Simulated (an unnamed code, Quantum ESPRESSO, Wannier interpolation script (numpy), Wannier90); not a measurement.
## Fe3Ge: intrinsic Hall effects

Aim: the intrinsic anomalous Hall and Nernst conductivities of Fe3Ge, and how far they are converged.

Calculated with the unnamed code; PBE, plane waves, spinors with spin–orbit coupling; Wannier interpolation.

## Step 1: The starting structure

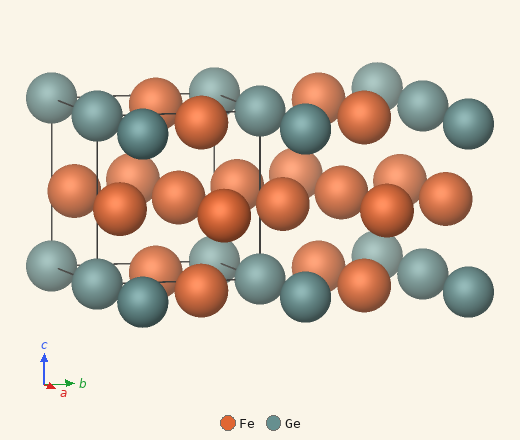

The cell as given, slightly off an axis (iron orange, germanium teal). 2×2×1 cells are drawn. Some periodic images of atoms are drawn too.

The cell is taken from the Materials Project. The cell comes from a database of computed structures and need not be a phase that has been made.

## Step 2: SCF on spinors

Anomalous and spin Hall currents need spin–orbit coupling here, so the states are spinors from the start. The run fixes the density and the energy scale for the windows of the Wannier step. With the coupling on, the direction of the moments lowers the symmetry and decides which components may be finite. A path through the zone is solved too, as a test for the model.

Starting order: parallel moments, majority spin along (0.00, 0.00, 1.00).

File input.yaml:

```yaml
crystal:
  lattice:
    - [3.66050052, 0.0, 0.0]
    - [0.0, 3.66050052, 0.0]
    - [0.0, 0.0, 3.66050052]
  atoms:
    - { symbol: Fe, position: [0.0, 0.5, 0.5], spin: 2.8, spin_axis: [0.0, 0.0, 1.0] }
    - { symbol: Fe, position: [0.5, 0.5, 0.0], spin: 2.8, spin_axis: [0.0, 0.0, 1.0] }
    - { symbol: Fe, position: [0.5, 0.0, 0.5], spin: 2.8, spin_axis: [0.0, 0.0, 1.0] }
    - { symbol: Ge, position: [0.0, 0.0, 0.0] }
kpoints:
  mp_grid: { grid: [5, 5, 5] }
  band_path:
    path:
      - [0.0, 0.0, 0.0]
      - [0.0, 0.5, 0.0]
      - [0.5, 0.5, 0.0]
      - [0.0, 0.0, 0.0]
      - [0.5, 0.5, 0.5]
      - [0.0, 0.5, 0.0]
    npoints: 15
scf:
  occupations: { method: fermi_dirac, width: 0.05 }
  n_extra_bands: 36
  max_iter: 120
hamiltonian:
  xc: pbe
  pseudopotentials: { kind: nc_fr }
magnetization:
  noncollinear: true
  spin_orbit: true
basis:
  ecutwfc: 860.0
output:
  write_bands: true
  eigenvalues: true
checkpoint:
  write: ck
```

On the command line:

```console
$ dft run input.yaml --threads 4 --pin off --max-ram 9216MiB --backend cpu --events-out ev --progress --plain --runs-dir out
```

Numbers of over 12 decimals in the logs are rounded to 6 here.

The program printed:

```text
Warning: basis.ecutwfc = 860 eV is below the records' recommended 1224.512381 eV, and the density's cutoff is lower with it unless basis.ecutrho_ratio is high enough to keep the records' density cutoff: compare with a run at a higher cutoff
scf.n_extra_bands = 36 over 62 filled bands (N_el = 62.0): the run solves 98 bands
Engine: dft, aarch64-unknown-linux-gnu
Pseudopotentials: kind: nc_fr
Pseudopotential: Fe, nc_fr, valence charge 16, recommended cutoff 1224.512381 eV (normal), Fe.nc_fr.paw (PseudoDojo's, or run here from an input of PseudoDojo's: the run reads no file of this project's for it)
Pseudopotential: Ge, nc_fr, valence charge 14, recommended cutoff 1061.244064 eV (normal), Ge.nc_fr.paw (PseudoDojo's, or run here from an input of PseudoDojo's: the run reads no file of this project's for it)
Functional definition: PBE
  parameter kappa = 0.804
  parameter beta = 0.066725
  exchange = pbe_x(kappa = kappa, mu = beta*pi^2/3)
  correlation = pbe_c(beta = beta)
Crystal: 4 atoms, lattice volume = 49.048 Å³
Basis set: ecut = 860 eV, 2801 PW (Γ)
Bands: 98, of which v1, the nominal top of the filled ones, is band 62 counted from 1 (61 counted from 0)
Symmetry: 8 space group operations + 8 with time reversal
Magnetic group: BNS 123.345 (UNI 1005), of the structure as read, at distance tolerance 3.7e-5 Å
k-points: 18 of 125 (time reversal used)
Projection manifold: j_resolved (fully-relativistic pseudo-atomic orbitals)
Non-local potential: Fe, projectors of the file, l = 0: 2, l = 1: 4, l = 2: 4
Non-local potential: Ge, projectors of the file, l = 0: 2, l = 1: 4, l = 2: 4
Initial density: superposition of atomic densities (chi_scale 0.1, normalization cell)
Starting moments: Σ|m| = 8.4 μB on 3 of 4 sites
Initial wavefunctions: pseudopotential atomic-orbital guess
Functional: x = pbe(κ = 0.804, μ = 0.219515), c = pbe(β = 0.066725)
iter 1 solved again at ethr=2.20e-3 eV; its pass at ethr=3.10e-3 eV (dr2=1.36e0 eV) is discarded
SCF iter   1: F=—  HF=-12657.304549 eV  |F-HF|=—  |Δ(HF+E_count)|=         —  Δρ=1.75e-1  dr2=1.37e0  dr2_m=3.45e0  ethr=2.20e-3  |M|=6.80e0 ∫|m|=7.10e0 μB  |m|>n=0.0e0 m-floor=0.0e0 τ_xc=0.0e0 mc-row=0.0e0  β_m=0.30  ⟨swp⟩=4.2  Hψ=11564  notcnv=0  defer=2
preconditioner: auto → Kerker (q_TF=auto, 2.837 Å⁻¹)  [metal: Δε(μ)=0.079 eV  Ē_g=17.400 eV  σ=0.050 eV  W_gap=0.35  n_scr=18 (ndim 8)  ℏωp=32.7 eV  f_vac=0.000  D(μ)=2.54/eV (n_scr^D=26)]
spin=Noncollinear: Kerker preconditioning applied to the charge; magnetization (m_x, m_y, m_z) channels mix plain (no charge-response kernel on spin).
SCF iter   2: F=—  HF=-12657.447940 eV  |F-HF|=—  |Δ(HF+E_count)|=   1.43e-1  Δρ=1.26e-1  dr2=8.50e-1  dr2_m=1.77e0  ethr=2.20e-3  |M|=6.78e0 ∫|m|=7.14e0 μB  |m|>n=0.0e0 m-floor=0.0e0 τ_xc=7.9e-3 mc-row=0.0e0  β_m=0.30  ⟨swp⟩=2.1  Hψ=2332  notcnv=0  defer=21
SCF iter   3: F=—  HF=-12657.352501 eV  |F-HF|=—  |Δ(HF+E_count)|=   9.54e-2  Δρ=8.79e-2  dr2=4.30e-2  dr2_m=8.69e-1  ethr=1.37e-3  |M|=6.81e0 ∫|m|=7.22e0 μB  |m|>n=0.0e0 m-floor=0.0e0 τ_xc=1.4e-2 mc-row=0.0e0  β_m=0.30  ⟨swp⟩=3.7  Hψ=3799  notcnv=0  defer=84
SCF iter   4: F=—  HF=-12657.446533 eV  |F-HF|=—  |Δ(HF+E_count)|=   9.40e-2  Δρ=6.41e-2  dr2=1.74e-2  dr2_m=4.62e-1  ethr=6.93e-5  |M|=6.80e0 ∫|m|=7.26e0 μB  |m|>n=0.0e0 m-floor=0.0e0 τ_xc=2.0e-2 mc-row=0.0e0  β_m=1.00  ⟨swp⟩=2.1  Hψ=3296  notcnv=0  defer=426
SCF iter   5: F=—  HF=-12657.573652 eV  |F-HF|=—  |Δ(HF+E_count)|=   1.27e-1  Δρ=8.55e-3  dr2=9.27e-3  dr2_m=8.42e-3  ethr=2.81e-5  |M|=6.80e0 ∫|m|=7.38e0 μB  |m|>n=0.0e0 m-floor=0.0e0 τ_xc=2.4e-2 mc-row=0.0e0  β_m=1.00  ⟨swp⟩=2.2  Hψ=2689  notcnv=0  defer=426
SCF iter   6: F=—  HF=-12657.578040 eV  |F-HF|=—  |Δ(HF+E_count)|=   4.39e-3  Δρ=3.75e-3  dr2=3.24e-3  dr2_m=1.29e-3  ethr=1.50e-5  |M|=6.82e0 ∫|m|=7.43e0 μB  |m|>n=0.0e0 m-floor=0.0e0 τ_xc=2.8e-2 mc-row=0.0e0  β_m=1.00  ⟨swp⟩=1.9  Hψ=1878  notcnv=0  defer=426
SCF iter   7: F=—  HF=-12657.577964 eV  |F-HF|=—  |Δ(HF+E_count)|=   7.63e-5  Δρ=1.52e-3  dr2=4.32e-4  dr2_m=3.54e-4  ethr=5.23e-6  |M|=6.83e0 ∫|m|=7.45e0 μB  |m|>n=0.0e0 m-floor=0.0e0 τ_xc=3.2e-2 mc-row=0.0e0  β_m=1.00  ⟨swp⟩=2.0  Hψ=1737  notcnv=0  defer=426
SCF iter   8: F=—  HF=-12657.578030 eV  |F-HF|=—  |Δ(HF+E_count)|=   6.61e-5  Δρ=9.24e-4  dr2=2.17e-4  dr2_m=1.06e-4  ethr=6.96e-7  |M|=6.84e0 ∫|m|=7.46e0 μB  |m|>n=0.0e0 m-floor=0.0e0 τ_xc=3.4e-2 mc-row=0.0e0  β_m=0.30  ⟨swp⟩=1.8  Hψ=1908  notcnv=0  defer=422
Mixer restart at iter 8: flushing history
spin-set hold released at iteration 8 (site moments contracting): the magnetisation degrees of freedom join the quasi-Newton model from the next iteration; the mixer history was flushed
[...]
SCF iter  11: F=—  HF=-12657.578032 eV  |F-HF|=—  |Δ(HF+E_count)|=   1.39e-5  Δρ=1.10e-4  dr2=7.38e-6  dr2_m=3.89e-6  ethr=2.50e-7  |M|=6.84e0 ∫|m|=7.47e0 μB  |m|>n=0.0e0 m-floor=0.0e0 τ_xc=4.4e-2 mc-row=0.0e0  β_m=0.65  ⟨swp⟩=1.8  Hψ=1618  notcnv=0  defer=418
SCF iter  12: F=—  HF=-12657.578342 eV  |F-HF|=—  |Δ(HF+E_count)|=   3.10e-4  Δρ=5.45e-5  dr2=9.89e-7  dr2_m=1.33e-7  ethr=1.19e-8  |M|=6.84e0 ∫|m|=7.47e0 μB  |m|>n=0.0e0 m-floor=0.0e0 τ_xc=4.7e-2 mc-row=0.0e0  β_m=0.74  ⟨swp⟩=2.1  Hψ=2380  notcnv=0  defer=414
iter 13 met the thresholds in force, and the SCF goes on: an eigenvalue changes by 0.98 meV, over its tolerance of 0.50 meV (output.eigenvalues, Limitations)
SCF iter  13: F=-12657.578342 eV  HF=-12657.578342 eV  |F-HF|=7.12e-8  |Δ(HF+E_count)|=   1.21e-7  Δρ=1.44e-5  dr2=9.36e-8  dr2_m=1.43e-8  ethr=1.61e-10  |M|=6.84e0 ∫|m|=7.47e0 μB  |m|>n=0.0e0 m-floor=0.0e0 τ_xc=4.7e-2 mc-row=0.0e0  β_m=0.87  ⟨swp⟩=8.2  Hψ=8453  notcnv=0
iter 14 met the thresholds in force, and the SCF goes on: an eigenvalue changes by 0.53 meV, over its tolerance of 0.50 meV (output.eigenvalues, Limitations)
SCF iter  14: F=-12657.578342 eV  HF=-12657.578342 eV  |F-HF|=1.07e-8  |Δ(HF+E_count)|=   7.91e-9  Δρ=5.22e-6  dr2=1.30e-8  dr2_m=1.14e-9  ethr=1.51e-10  |M|=6.84e0 ∫|m|=7.47e0 μB  |m|>n=0.0e0 m-floor=0.0e0 τ_xc=4.7e-2 mc-row=0.0e0  β_m=1.00  ⟨swp⟩=1.0  Hψ=3941  notcnv=0
Mixer restart at iter 14: flushing history
SCF iter  15: F=-12657.578341 eV  HF=-12657.578342 eV  |F-HF|=1.01e-6  |Δ(HF+E_count)|=   7.10e-8  Δρ=4.28e-5  dr2=1.07e-6  dr2_m=3.15e-8  ethr=2.09e-11  |M|=6.84e0 ∫|m|=7.47e0 μB  |m|>n=0.0e0 m-floor=0.0e0 τ_xc=4.7e-2 mc-row=0.0e0  β_m=1.00  ⟨swp⟩=2.9  Hψ=2675  notcnv=0  κ⁻¹=1.0e0(r=1)
SCF iter  16: F=-12657.578342 eV  HF=-12657.578342 eV  |F-HF|=1.71e-7  |Δ(HF+E_count)|=   5.68e-8  Δρ=1.81e-5  dr2=1.83e-7  dr2_m=5.97e-9  ethr=2.09e-11  |M|=6.84e0 ∫|m|=7.47e0 μB  |m|>n=0.0e0 m-floor=0.0e0 τ_xc=4.7e-2 mc-row=0.0e0  β_m=1.00  ⟨swp⟩=2.9  Hψ=2609  notcnv=0  κ⁻¹=1.8e-2(r=2)
SCF iter  17: F=-12657.578342 eV  HF=-12657.578342 eV  |F-HF|=8.82e-10  |Δ(HF+E_count)|=   1.56e-8  Δρ=1.54e-6  dr2=1.08e-9  dr2_m=3.36e-10  ethr=2.09e-11  |M|=6.84e0 ∫|m|=7.47e0 μB  |m|>n=0.0e0 m-floor=0.0e0 τ_xc=4.7e-2 mc-row=0.0e0  ⟨swp⟩=2.2  Hψ=2955  notcnv=0
SCF 1 converged in 17 iterations: F = -12657.578342 eV  dr2 = 1.08e-9
NSCF: frozen V_eff on 76 k-points
SCF converged after 17 iterations
an eigenvalue changed by more than its tolerance at an iteration that met the thresholds in force, so the SCF went on 2 times, its first undamped step at iteration 14: the last check found none over its tolerance
Magnetization: |M| = 6.8386 μB,  M = (-0.0000, -0.0000, +6.8386) μB
Absolute magnetization: 7.4673 μB (∫|m|)
  site 0: m = (-0.0000, -0.0000, +2.3683) μB, |m| = 2.3683 μB  (R = 1.07 Å)
  site 1: m = (+0.0000, -0.0000, +2.3682) μB, |m| = 2.3682 μB  (R = 1.07 Å)
  site 2: m = (-0.0000, -0.0000, +2.3683) μB, |m| = 2.3683 μB  (R = 1.07 Å)
  site 3: m = (+0.0000, +0.0000, -0.1302) μB, |m| = 0.1302 μB  (R = 1.07 Å)
Free energy (F): -12657.578342 eV
Harris-Foulkes:  -12657.578342 eV  (|F-HF|=8.82e-10)
Internal energy: -12657.563757 eV  (E = F + TS)
E sigma→0 (E₀):  -12657.571050 eV
Entropy (-TS):   -0.014584 eV (-3.646 meV/atom)
Fermi energy:    18.374025 eV
--- Per-component energies (eV) ---
  E_band       = -692.852784
  E_kinetic    = 6510.340138
  E_local      = -9693.568881  (includes V_loc(G=0)·N_el)
  E_nonlocal   = -1842.657365
  E_hartree    = 3094.284470
  E_xc         = -2046.411759
  E_vxc        = -1855.534046  (∫ρ·V_xc dr)
  E_ewald      = -8679.550360
  E_smearing   = -0.014584  (= −TS)
  E_closure    = 0.000000  (closes the sum)
  Σ components = -12657.578342   (vs F -12657.578342, Δ=0.00e0)
--- Band table (eV; the first three rows and the last of 18) ---
  k-point 0: bands = [... 58 lower, 17.1677, 17.4183, 17.8186, 17.8364, 17.8539, 18.6615, 18.6788, 18.6993, ... 32 higher]
  k-point 1: bands = [... 58 lower, 17.1829, 17.3885, 17.7877, 18.5164, 18.7874, 18.8498, 19.0603, 19.1148, ... 32 higher]
  k-point 2: bands = [... 58 lower, 17.3012, 17.7649, 17.7802, 18.2096, 18.7179, 18.7768, 19.0192, 19.0640, ... 32 higher]
  k-point 17: bands = [... 58 lower, 17.4968, 17.5141, 17.5484, 17.6892, 17.7073, 17.7753, 18.8123, 18.9876, ... 32 higher]
```

Wall time 73 s (4 threads of Arm Neoverse V1, shared host); peak memory 1.5 GiB.

Read from the output:

| Property | Result |
| --- | --- |
| Fermi energy | 18.37 eV |
| magnetization | 6.839 μB |

Spin moment about the atom, smooth weight 0.5 Å wide by atom:

```
atom  x (μB)  y (μB)  z (μB)  size
 Fe1    0.00    0.00    2.26  2.26
 Fe2    0.00    0.00    2.26  2.26
 Fe3    0.00    0.00    2.26  2.26
 Ge4    0.00    0.00   -0.06  0.06
```

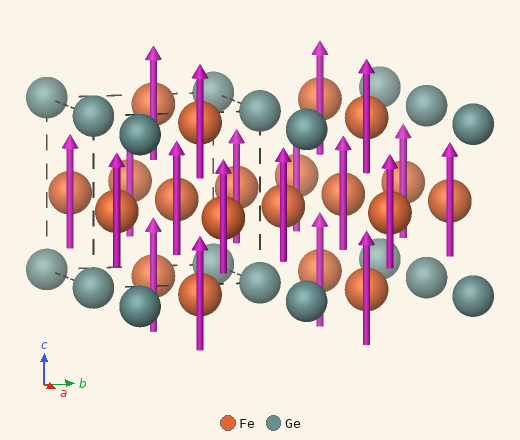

Spin moment about the atom, smooth weight 0.5 Å wide as arrows, the longest 2.26 μB. 2×2×1 cells are drawn. Some periodic images of atoms are drawn too.

The run ends ferromagnetic, in the typed pattern.

The cutoff lies under the one recommended for these potentials, to save time; total energies need not be converged at it.

## Step 3: Overlaps and projections

The dense sums are done on a tight-binding model made from this coarse mesh. The frozen window covers the Fermi energy, where the model has to be best; the outer window reaches high to give the trial orbitals states to project on.

Trial orbitals: Fe 4s, Fe 4p, Fe 3d, Ge 4s and Ge 4p (62 spinor functions). The windows are counted from the Fermi energy of the run before: outer to 46.8 eV above it, frozen to 2.0 eV.

input.yaml, the sections that differ from step 2:

```yaml
kpoints:
  mp_grid: { grid: [5, 5, 5] }
checkpoint:
  read: ck
  post_process_only: true
output:
  wannier:
    kmesh: [3, 3, 3]
    projections:
      - { species: Fe, l: s, shell: 4 }
      - { species: Fe, l: p, shell: 4 }
      - { species: Fe, l: d, shell: 3 }
      - { species: Ge, l: s, shell: 4 }
      - { species: Ge, l: p, shell: 4 }
    seedname: w
    disentanglement: { window: [5.99, 65.16], frozen_window: [5.99, 20.37] }
# crystal, scf, hamiltonian, magnetization, basis: as in step 2
```

The program printed:

```text
[...]
Fe: the file doesn't list 4p, so it is added from the neutral free atom
[...]
Crystal: 4 atoms, lattice volume = 49.048 Å³
Basis set: ecut = 860 eV, 2801 PW (Γ)
Bands: 98, of which v1, the nominal top of the filled ones, is band 62 counted from 1 (61 counted from 0)
Symmetry: 8 space group operations + 8 with time reversal
[...]
k-points: 18 of 125 (time reversal used)
Projection manifold: j_resolved (fully-relativistic pseudo-atomic orbitals)
[...]
Stability of the state it starts from, as read at its close in the noncollinear treatment: not read negative (Ritz values of 1 − χ₀K, real part plus size of imaginary part, from 0.73 to 1.7, by the mixing steps under the symmetry group of the SCF that read it, where an eigenvalue check first deferred convergence)
Starting moments: Σ|m| = 8.4 μB on 3 of 4 sites; this step starts from the density that it was given
[...]
NSCF: frozen V_eff on 18 k-points
SCF 1: post-processed at a frozen density
[...]
WARN: eigensolver did not converge (k=3): 2 band(s) unlocked after 20 sweeps at ethr=6.03e-12 eV (storage-precision floor; scheduled 1.00e-12 eV) (lowest unlocked band 96, counted from 0; max residual 3.54e-5 eV among the unlocked bands, 3.54e-5 eV over every band; other slots of this pass that fall short are told together in one closing line; warning suppressed until the next SCF loop or pass starts)
WARN: eigensolver did not converge in 4 slots of this pass, the one above among them; of largest residual over every band (k=7): 2 band(s) unlocked (lowest unlocked band 96, counted from 0; max residual 1.01e-4 eV among the unlocked bands, 1.01e-4 eV over every band); of lowest unlocked band (k=3): band 96
the Wannier pass solved 8 of the 27 points of its mesh, and has the states at the others by symmetry: states obtained by the crystal's operations at points that were solved too leave a residual of 9.77e-13 eV (read by the count's bands and the next), within 1.11e-5 eV
[...]
post-processed at a frozen density (a non-self-consistent diagonalisation pass)
Frozen density: held to its close (this run's Kohn–Sham map moves it by 1.016 times the closing residual that it is held to, a close tighter than 2.5e-8 e/Å³ being held as that figure; up to 4 times is held)
Magnetization: |M| = 6.8386 μB,  M = (+0.0000, -0.0000, +6.8386) μB
Absolute magnetization: 7.4673 μB (∫|m|)
  site 0: m = (-0.0000, -0.0000, +2.3683) μB, |m| = 2.3683 μB  (R = 1.07 Å)
  site 1: m = (+0.0000, -0.0000, +2.3682) μB, |m| = 2.3682 μB  (R = 1.07 Å)
  site 2: m = (+0.0000, -0.0000, +2.3683) μB, |m| = 2.3683 μB  (R = 1.07 Å)
  site 3: m = (+0.0000, +0.0000, -0.1302) μB, |m| = 0.1302 μB  (R = 1.07 Å)
Free energy (F): -12657.578342 eV
[...]
Internal energy: -12657.563757 eV  (E = F + TS)
E sigma→0 (E₀):  -12657.571050 eV
Entropy (-TS):   -0.014584 eV (-3.646 meV/atom)
Fermi energy:    18.374025 eV
[...]
--- Band table (eV; the first three rows and the last of 18) ---
  k-point 0: bands = [... 58 lower, 17.1677, 17.4183, 17.8186, 17.8364, 17.8539, 18.6615, 18.6788, 18.6993, ... 32 higher]
  k-point 1: bands = [... 58 lower, 17.1829, 17.3885, 17.7877, 18.5164, 18.7874, 18.8498, 19.0603, 19.1148, ... 32 higher]
  k-point 2: bands = [... 58 lower, 17.3012, 17.7649, 17.7802, 18.2096, 18.7179, 18.7768, 19.0192, 19.0640, ... 32 higher]
  k-point 17: bands = [... 58 lower, 17.4968, 17.5141, 17.5484, 17.6892, 17.7073, 17.7753, 18.8123, 18.9876, ... 32 higher]
```

Wall time 82 s (4 threads); peak memory 1.7 GiB.

The run warns that some states missed the solver's threshold; the test on the path below shows whether that reached the model.

The run wrote the overlaps, projections and energies for the next step.

(Part 1 of 3 ends here.)

[Logs and program files are shortened in this print: banners, set-up blocks, solver, clock and traceback lines can be left out without a mark of their own.]

[Logs are printed without paths, hosts, clocks, repeated set-up lines and the standing remarks that a program may print on its own settings, such as how far it seeks lower states.]

[Hosts, paths, dates, database ids (printed as entryN), source tags and the programs' standing remarks are cut or masked in the printed files.]

[Where a cell is said to come from a database of computed structures, the database is the Materials Project.]

[Lattice constants of own cells that a recipe calls measured were typed without a cited source.]

[This study's Quantum ESPRESSO runs used version 7.5.]
